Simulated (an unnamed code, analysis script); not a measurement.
# Easy axis and orbital moments of MnTlO2, part 2 of 2

Which way do the moments of MnTlO2 point, and how firm is the answer?

unnamed code; PBE with U = 4 eV on Mn d (ortho-atomic projectors), PAW set soft_1.

So far. Step 5 (Moments along [100], mesh 8×8×4): It ends ferromagnetic, with 4.40 μB on the largest site, 0.137 meV from the first direction.

### 6. Moments along [120], mesh 8×8×4

Level of this step: unnamed-code DFT on spinors with self-consistent spin-orbit coupling, moments typed along an axis; PBE+U, PAW set soft_1; PAW set soft_1 (unnamed code).

File input.yaml:

```yaml
crystal:
  lattice:
    - [3.610625, 0.0, 0.0]
    - [-1.805312, 3.126893, 0.0]
    - [0.0, 0.0, 6.983358]
  atoms:
    - { symbol: Mn, position: [0.0, 0.0, 0.5], spin: 4.4, spin_axis: [0.0, 1.0, 0.0] }
    - { symbol: Tl, position: [0.0, 0.0, 0.0] }
    - { symbol: O, position: [0.66666667, 0.33333333, 0.68330262] }
    - { symbol: O, position: [0.33333333, 0.66666667, 0.31669738] }
kpoints:
  mp_grid: { grid: [8, 8, 4] }
hamiltonian:
  xc: pbe
  hubbard:
    projectors: ortho-atomic
    sites: [{ species: Mn, l: d, u_eff: 4.0 }]
  noncollinear_xc: locally_collinear
  pseudopotentials: { kind: paw_fr, paw: { folder: soft_1 } }
scf:
  occupations: { method: fermi_dirac, width: 0.02 }
  max_iter: 120
  convergence: { dr2_threshold: 1.0e-08 }
basis:
  ecutwfc: 420.0
magnetization:
  noncollinear: true
  spin_orbit: true
output:
  hubbard: { sites: [{ species: Mn, l: d }] }
```

The run is started by

```console
> dft run input.yaml --threads 1 --pin off --max-ram 2560MiB --backend cpu --events-out ev --progress --plain --runs-dir out
```

Numbers of over 12 decimals in the logs are rounded to 6 here.

The program printed:

```text
[...]
Crystal: 4 atoms, lattice volume = 78.842 Å³
Basis set: ecut = 420 eV, 1535 PW (Γ)
Bands: 48, of which v1, the nominal top of the filled ones, is band 40 counted from 1 (39 counted from 0)
Symmetry: 2 space group operations + 2 with time reversal
[...]
k-points: 78 of 256 (time reversal used)
Projection manifold: j_resolved (fully-relativistic pseudo-atomic orbitals)
[...]
k-point 2: bands = [... 36 lower, 5.2044, 5.2120, 5.8220, 5.8439, 5.8439, 6.9741, 7.3701, 9.8166, ... 4 higher]
  k-point 77: bands = [... 36 lower, 4.3096, 4.6644, 4.6981, 5.4569, 5.8260, 7.9572, 8.0605, 9.4427, ... 4 higher]
Occupation matrices written to <dir>
--- Occupation matrices: 1 shell (run DFT+U table (ortho-atomic); ε = 4.58e-4) ---
  Mn0 d_3D: site group D3d (-3m)
[...]
[key lines of the parts left out:]
SCF converged after 14 iterations
Magnetization: |M| = 3.9948 μB,  M = (+0.0000, +3.9948, +0.0000) μB
Free energy (F): -16512.023829 eV
Fermi energy:    5.680219 eV
```

Run time: 2.4 min. Hardware: 1 thread of AMD EPYC 7R32 (Zen 2), shared host; peak memory 1.1 GiB.

It ends ferromagnetic, with 4.40 μB on the largest site, 0.136 meV from the first direction.

### 7. Moments 45 degrees from [001], mesh 8×8×4

Changes to input.yaml since step 6:

```diff
@@ -6,3 +6,3 @@
   atoms:
-    - { symbol: Mn, position: [0.0, 0.0, 0.5], spin: 4.4, spin_axis: [0.0, 1.0, 0.0] }
+    - { symbol: Mn, position: [0.0, 0.0, 0.5], spin: 4.4, spin_axis: [0.707107, 0.0, 0.707107] }
     - { symbol: Tl, position: [0.0, 0.0, 0.0] }
```

The program printed:

```text
Engine: dft, x86_64-unknown-linux-gnu
Pseudopotentials: kind: paw_fr
Pseudopotential: Mn, paw, valence charge 15, recommended cutoff 420 eV (normal), soft_1/Mn.paw
Pseudopotential: Tl, paw, valence charge 13, recommended cutoff 420 eV (normal), soft_1/Tl.paw
Pseudopotential: O, paw, valence charge 6, recommended cutoff 420 eV (normal), soft_1/O.paw
Functional definition: PBE
  parameter kappa = 0.804
  parameter beta = 0.066725
  exchange = pbe_x(kappa = kappa, mu = beta*pi^2/3)
  correlation = pbe_c(beta = beta)
[...]
SCF iter  28: F=—  HF=-16512.023966 eV  |F-HF|=—  |Δ(HF+E_count)|=   1.18e-8  Δρ=2.91e-5  dr2=4.87e-10  dr2_m=1.57e-7  ethr=1.00e-12  |M|=4.00e0 ∫|m|=5.76e0 μB  |m|>n=0.0e0 m-floor=0.0e0 τ_xc=4.2e-19  β_m=0.46  ⟨swp⟩=7.3  Hψ=25913  notcnv=0
SCF iter  29: F=—  HF=-16512.023966 eV  |F-HF|=—  |Δ(HF+E_count)|=   3.21e-7  Δρ=2.18e-5  dr2=1.26e-9  dr2_m=1.28e-7  ethr=1.00e-12  |M|=4.00e0 ∫|m|=5.76e0 μB  |m|>n=0.0e0 m-floor=0.0e0 τ_xc=1.1e-18  β_m=0.38  ⟨swp⟩=9.7  Hψ=32353  notcnv=0
```

The job ended after 12 min (1 thread; peak memory 1.4 GiB).

The run was cut off at the time left to it in the session, and no result is taken from it.

### 8. Moments along [001], mesh 12×12×6

The anisotropy is a small difference of large sums over k, so the mesh is changed to 12×12×6.

Changes to input.yaml since step 7:

```diff
@@ -6,3 +6,3 @@
   atoms:
-    - { symbol: Mn, position: [0.0, 0.0, 0.5], spin: 4.4, spin_axis: [0.707107, 0.0, 0.707107] }
+    - { symbol: Mn, position: [0.0, 0.0, 0.5], spin: 4.4, spin_axis: [0.0, 0.0, 1.0] }
     - { symbol: Tl, position: [0.0, 0.0, 0.0] }
@@ -11,3 +11,3 @@
 kpoints:
-  mp_grid: { grid: [8, 8, 4] }
+  mp_grid: { grid: [12, 12, 6] }
 hamiltonian:
```

The program printed:

```text
[...]
Crystal: 4 atoms, lattice volume = 78.842 Å³
Basis set: ecut = 420 eV, 1535 PW (Γ)
Bands: 48, of which v1, the nominal top of the filled ones, is band 40 counted from 1 (39 counted from 0)
Symmetry: 6 space group operations + 6 with time reversal
[...]
k-points: 100 of 864 (time reversal used)
Projection manifold: j_resolved (fully-relativistic pseudo-atomic orbitals)
[...]
k-point 2: bands = [... 36 lower, 5.1852, 5.2091, 5.4208, 5.8483, 5.8598, 7.4260, 7.6838, 9.8278, ... 4 higher]
  k-point 99: bands = [... 36 lower, 4.1613, 4.8396, 5.2590, 5.5048, 5.5135, 7.7895, 7.8068, 8.7316, ... 4 higher]
Occupation matrices written to <dir>
--- Occupation matrices: 1 shell (run DFT+U table (ortho-atomic); ε = 8.52e-4) ---
  Mn0 d_3D: site group D3d (-3m)
[...]
[key lines of the parts left out:]
SCF converged after 16 iterations
Magnetization: |M| = 3.9951 μB,  M = (+0.0000, -0.0000, +3.9951) μB
Free energy (F): -16512.019006 eV
Fermi energy:    5.680285 eV
```

Wall time 3.4 min (1 thread); peak memory 1.2 GiB.

It ends ferromagnetic, with 4.40 μB on the largest site.

### 9. Moments 45 degrees from [001], mesh 12×12×6

Changes to input.yaml since step 8:

```diff
@@ -6,3 +6,3 @@
   atoms:
-    - { symbol: Mn, position: [0.0, 0.0, 0.5], spin: 4.4, spin_axis: [0.0, 0.0, 1.0] }
+    - { symbol: Mn, position: [0.0, 0.0, 0.5], spin: 4.4, spin_axis: [0.707107, 0.0, 0.707107] }
     - { symbol: Tl, position: [0.0, 0.0, 0.0] }
```

The run is started by

```console
> dft run input.yaml --threads 2 --pin off --max-ram 5120MiB --backend cpu --events-out ev --progress --plain --runs-dir out
```

The program printed:

```text
Engine: dft, x86_64-unknown-linux-gnu
Pseudopotentials: kind: paw_fr
Pseudopotential: Mn, paw, valence charge 15, recommended cutoff 420 eV (normal), soft_1/Mn.paw
Pseudopotential: Tl, paw, valence charge 13, recommended cutoff 420 eV (normal), soft_1/Tl.paw
Pseudopotential: O, paw, valence charge 6, recommended cutoff 420 eV (normal), soft_1/O.paw
Functional definition: PBE
  parameter kappa = 0.804
  parameter beta = 0.066725
  exchange = pbe_x(kappa = kappa, mu = beta*pi^2/3)
  correlation = pbe_c(beta = beta)
[...]
SCF iter  20: F=—  HF=-16512.018980 eV  |F-HF|=—  |Δ(HF+E_count)|=   9.75e-6  Δρ=5.05e-6  dr2=8.54e-8  dr2_m=7.67e-9  ethr=3.09e-12  |M|=3.99e0 ∫|m|=5.75e0 μB  |m|>n=0.0e0 m-floor=0.0e0 τ_xc=7.5e-17  β_m=1.00  ⟨swp⟩=9.0  Hψ=111894  notcnv=0  defer=1020
SCF iter  21: F=—  HF=-16512.018983 eV  |F-HF|=—  |Δ(HF+E_count)|=   2.95e-6  Δρ=6.95e-6  dr2=5.50e-8  dr2_m=1.23e-8  ethr=3.09e-12  |M|=4.00e0 ∫|m|=5.75e0 μB  |m|>n=0.0e0 m-floor=0.0e0 τ_xc=7.3e-17  β_m=0.05  ⟨swp⟩=7.9  Hψ=97500  notcnv=0  defer=1021
```

It took 12 min on 2 threads; peak memory 3.6 GiB.

The run was cut off at the time left to it in the session, and no result is taken from it.

### 10. Force theorem on 12×12×6

The force theorem adds spin–orbit coupling to the states of one collinear run, with charge and longitudinal magnetisation frozen, and gives all directions at once.

File input.yaml:

```yaml
crystal:
  lattice:
    - [3.610625, 0.0, 0.0]
    - [-1.805312, 3.126893, 0.0]
    - [0.0, 0.0, 6.983358]
  atoms:
    - { symbol: Mn, position: [0.0, 0.0, 0.5], spin: 4.4 }
    - { symbol: Tl, position: [0.0, 0.0, 0.0] }
    - { symbol: O, position: [0.66666667, 0.33333333, 0.68330262] }
    - { symbol: O, position: [0.33333333, 0.66666667, 0.31669738] }
magnetization:
  spin_polarized: true
kpoints:
  mp_grid: { grid: [12, 12, 6] }
hamiltonian:
  xc: pbe
  hubbard:
    projectors: ortho-atomic
    sites: [{ species: Mn, l: d, u_eff: 4.0 }]
  pseudopotentials: { kind: paw, paw: { folder: soft_1 } }
scf:
  occupations: { method: fermi_dirac, width: 0.02 }
  max_iter: 120
  convergence: { dr2_threshold: 1.0e-08 }
basis:
  ecutwfc: 420.0
output:
  eigenstates:
    nscf_kmesh: { grid: [12, 12, 6] }
    top_band: c40
    magnetocrystalline_anisotropy:
      directions:
        - [0.0, 0.0, 1.0]
        - [1.0, 0.0, 0.0]
        - [0.0, 1.0, 0.0]
        - [0.707107, 0.0, 0.707107]
checkpoint:
  read: start
```

The program printed:

```text
[...]
Crystal: 4 atoms, lattice volume = 78.842 Å³
Basis set: ecut = 420 eV, 1535 PW (Γ)
Bands: 27, of which v1, the nominal top of the filled ones, is band 20 counted from 1 (19 counted from 0)
Symmetry: 12 space group operations
[...]
k-points: 100 of 864
[...]
SCF iter   3: F=-16476.130855 eV  HF=-16476.130855 eV  |F-HF|=1.82e-9  |Δ(HF+E_count)|=   1.96e-9  Δρ=9.22e-7 (↑9.03e-7 ↓9.22e-7)  dr2=3.99e-9  dr2_m=3.98e-11  M=4.000 μB ∫|m|=5.748 μB  ethr=1.69e-11  ⟨swp⟩=1.0  Hψ=13381  notcnv=0
SCF 1 converged in 3 iterations: F = -16476.130855 eV  dr2 = 3.99e-9
[...]
NSCF: frozen V_eff on 100 k-points
Magnetocrystalline anisotropy: 0 of 100 k-points coupled
Magnetocrystalline anisotropy: 64 of 100 k-points coupled
Magnetocrystalline anisotropy: 100 of 100 k-points coupled
SCF converged after 3 iterations
Magnetization: 4.0000 μB (22.0000 up, 18.0000 down)
Absolute magnetization: 5.7445 μB (∫|ρ↑−ρ↓|, with the PAW one-centre terms)
[...]
Per-site moments (μB) at R_I (Å): [(4.402299, 1.009076), (-0.00646174, 1.253672), (-0.418919, 1.009076), (-0.418919, 1.009076)]
Free energy (F): -16476.130855 eV
[...]
Internal energy: -16476.127013 eV  (E = F + TS)
E sigma→0 (E₀):  -16476.128934 eV
Entropy (-TS):   -0.003842 eV (-0.960 meV/atom)
Fermi energy:    5.712178 eV
[...]
--- Band table (eV; the first three rows and the last of 200) ---
  k-point 0 ↑: bands = [... 16 lower, 1.5341, 3.9992, 4.5260, 5.2028, 5.2028, 5.9123, 5.9123, 8.9087, ... 3 higher]
  k-point 1 ↑: bands = [... 16 lower, 1.5334, 3.8518, 4.8594, 5.2120, 5.2120, 5.9048, 5.9048, 8.2856, ... 3 higher]
  k-point 2 ↑: bands = [... 16 lower, 1.5320, 3.7141, 5.2310, 5.2310, 5.4545, 5.8893, 5.8893, 7.5054, ... 3 higher]
  k-point 99 ↓: bands = [... 16 lower, 4.1929, 4.8516, 8.3743, 8.3743, 9.5664, 10.0502, 10.0502, 10.1932, ... 3 higher]
Occupation matrices written to <dir>
```

Run time: 1.7 min. Hardware: 2 threads; peak memory 0.82 GiB; 3.1 min of CPU time.

magnetocrystalline_anisotropy.tsv:

```text
# direction_x	direction_y	direction_z	energy_mev	energy_tetrahedra_mev	beyond_first_order_mev	atom_0_mev	atom_1_mev	atom_2_mev	atom_3_mev	spread_mev	spread_tetrahedra_mev	orbital_0_along_direction_mub	orbital_1_along_direction_mub	orbital_2_along_direction_mub	orbital_3_along_direction_mub
# format = dft-magnetocrystalline-anisotropy/3
# nscf_kmesh_grid = 12 12 6
# nscf_kmesh_shift = 0 0 0
# n_bands = 60
# occupation_method = fermi_dirac
# smearing_width_ev = 0.02
# xc_rung = gga
# a1_ang = 3.61063 -2.88675e-07 0
# a2_ang = -1.80531 3.12689 0
# a3_ang = 0 0 6.98336
# atom = 0 Mn 0 0 0.5
# atom = 1 Tl 0 0 0
# atom = 2 O 0.666667 0.333333 0.683303
# atom = 3 O 0.333333 0.666667 0.316697
# kernel_functional = own
# kernel_scale = 1.03674
# goldstone_residual = 0.00662454
# bands_end_over_fermi_ev = 31.3236
# easy_direction_run = 0
# easy_direction_tetrahedra = 0
0	0	1	0	0	0.000216646	0	0	0	0	0	0	-0.00213702	-0.00488578	-0.00360617	-0.00360617
1	0	0	0.151318	0.141591	0.000200117	0.0305992	0.128504	0.00132236	0.00132236	0.0532661	0.0883505	-0.0014072	-0.00439955	-0.00389299	-0.00389299
0	1	0	0.151318	0.141443	0.000200122	0.0305992	0.128504	0.00132239	0.00132239	0.0532575	0.088592	-0.0014072	-0.00439955	-0.00389298	-0.00389298
0.707107	0	0.707107	0.0755584	0.0715986	0.000214761	0.0152594	0.0640607	0.000684525	0.000684525	0.0340219	0.0519961	-0.00177504	-0.00464316	-0.00374432	-0.00374432
```

The spin–orbit runs not shown (2) differ from those above in the direction alone.

### 11. Side runs that gave no result

| changed | outcome |
| --- | --- |
| none (memory cap of the command) | refused or stopped by the program |

### 12. Analysis

Directions (Cartesian, up to a sign that does not matter): [001] = (0, 0, 1); [100] = (1, 0, 0); [120] = (0, 1, 0); 45 degrees from [001] = (0.707, 0, 0.707).

Energies by direction:

```csv
method,basis,mesh,smearing (eV),E [001] (meV/cell),E [100] (meV/cell),E [120] (meV/cell),E 45 degrees from [001] (meV/cell),cost of the runs that converged (core minutes)
self-consistent,PAW set soft_1,8x8x4,0.02,0,0.1365,0.1365,-,6.189
self-consistent,PAW set soft_1,12x12x6,0.02,0,0.1382,0.1382,-,20.5
force theorem,PAW set soft_1,12x12x6,0.02,0,0.1513,0.1513,0.0756,3.099
```

Atoms are numbered from 1 in the order of the input (the log counts from 0); those that repeat these sizes, with either sign, are left out. Spin and orbital moments of the d and f shells:

| method | basis | mesh | direction | atom | shell spin along it (μB) | orbital moment along it (μB) |
| --- | --- | --- | --- | --- | --- | --- |
| self-consistent | PAW set soft_1 | 8x8x4 | [001] | Mn no. 1 | 4.695 | -7.00e-4 |
| self-consistent | PAW set soft_1 | 8x8x4 | [100] | Mn no. 1 | 4.695 | -3.00e-4 |
| self-consistent | PAW set soft_1 | 8x8x4 | [120] | Mn no. 1 | 4.695 | -3.00e-4 |
| self-consistent | PAW set soft_1 | 12x12x6 | [001] | Mn no. 1 | 4.694 | -7.00e-4 |
| self-consistent | PAW set soft_1 | 12x12x6 | [100] | Mn no. 1 | 4.694 | -3.00e-4 |
| self-consistent | PAW set soft_1 | 12x12x6 | [120] | Mn no. 1 | 4.694 | -3.00e-4 |

Not every level has a result for «45 degrees from [001]», so the reading below keeps to the other three directions.

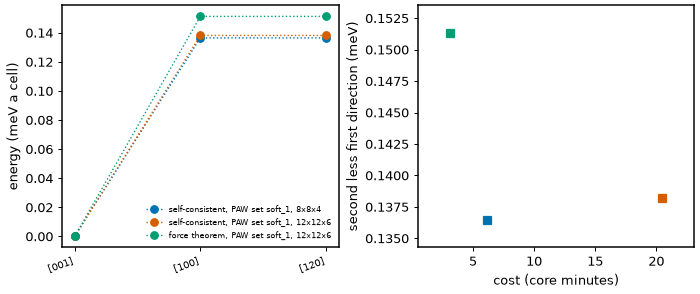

Energy by direction for each level, and one difference against cost in the same colours.

### 13. What came out

```json
{"easy direction among those tried, spin–orbit part": "[001]", "hardest less easiest direction, mesh 12x12x6": "0.138 meV a cell of 4 atoms", "orbital moment of Mn no. 1 along its axis, moments [001]": "-7.0e-4 μB"}
```

**Reading.** The easy direction among those tried is [001], by 0.138 meV a cell against the hardest one tried, on the mesh 12x12x6. All levels agree on the spin–orbit part's easy direction. E([100]) − E([001]) runs from 0.137 to 0.151 meV over the levels, while their cost spans 3.1 to 20 core minutes. On the mesh 12x12x6 the force theorem gives 0.151 meV for E([100]) − E([001]) where self-consistent runs give 0.138, at 0.15 times their cost. Under a U each direction can settle in its own orbital filling, and a small difference of fillings would enter these energies unseen. Magnetic dipole terms are not in these energies. Point dipoles of the size of the site spins, for a spherical sample, add -0.081 meV for «[100]» and -0.081 meV for «[120]» against «[001]», which leaves the lowest direction as it is. All of this holds for the ferromagnetic order, the only one run; whether the real compound orders so, or at all, is not tested, and the easy axis hangs on it. The state has partly filled levels, and there a U can create or enlarge moments. Energies are free energies at a smearing of 0.02 eV, and with partly filled levels differences shift, at times strongly, as the smearing goes to zero.

[Logs and program files are shortened in this print: banners, set-up blocks, solver, clock and traceback lines can be left out without a mark of their own.]

[Logs are printed without paths, hosts, clocks, repeated set-up lines and the standing remarks that a program may print on its own settings, such as how far it seeks lower states.]

[Hosts, paths, dates, database ids (printed as entryN), source tags and the programs' standing remarks are cut or masked in the printed files.]
